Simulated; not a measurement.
# Hf₃N₄: density of states, PBE and r²SCAN

Hf₃N₄ (space group I4̄3d, No. 220), with a = 6.701 Å. The same cell was run with PBE and r²SCAN. Each set counts from its own valence-band top. Curves are smoothed (Gaussian, σ = 0.1 eV).

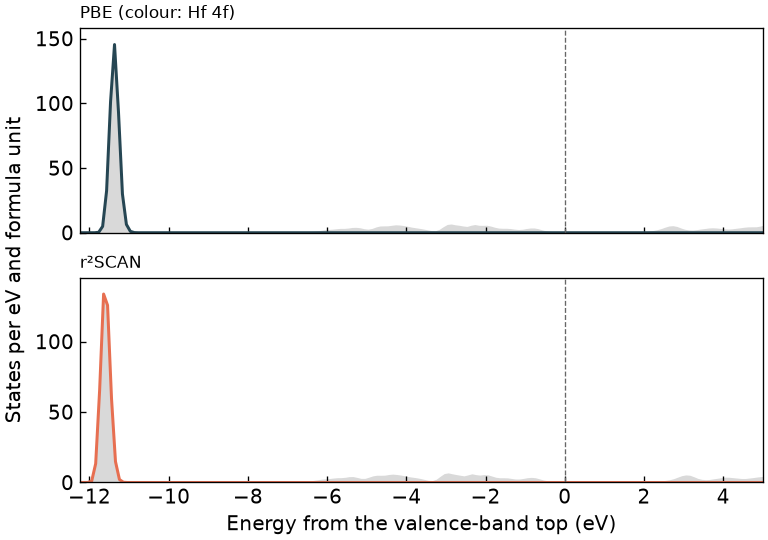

Means are taken over the group of filled bands that holds most of a shell.

```
 level  gap (eV)  mean energy of filled Hf 4f (eV)  mean energy of filled N 2p (eV)
   PBE      1.00                            −11.37                            −3.16
r²SCAN      1.35                            −11.59                            −3.24
```

The gap is 0.35 eV wider with r²SCAN. Counted from the valence-band top, the filled Hf 4f states lie at −11.37 eV on average with PBE and at −11.59 eV with r²SCAN.

Spin–orbit coupling is left out; it splits the Hf 4f level in two, over 1 eV apart. PBE also puts this level too high.

Unless a measurement is named, the values are calculated.

Run times and hardware (SCF, bands and DOS, Hf3N4, 14 atoms, k-mesh 6×6×6, dense mesh 8×8×8), all on 4 threads of AMD EPYC 7B13 (Zen 3), shared host:

| level | cutoff | wall time |
| --- | --- | --- |
| PBE | 420 eV | 56 s |
| r2SCAN | 500 eV | 83 s |
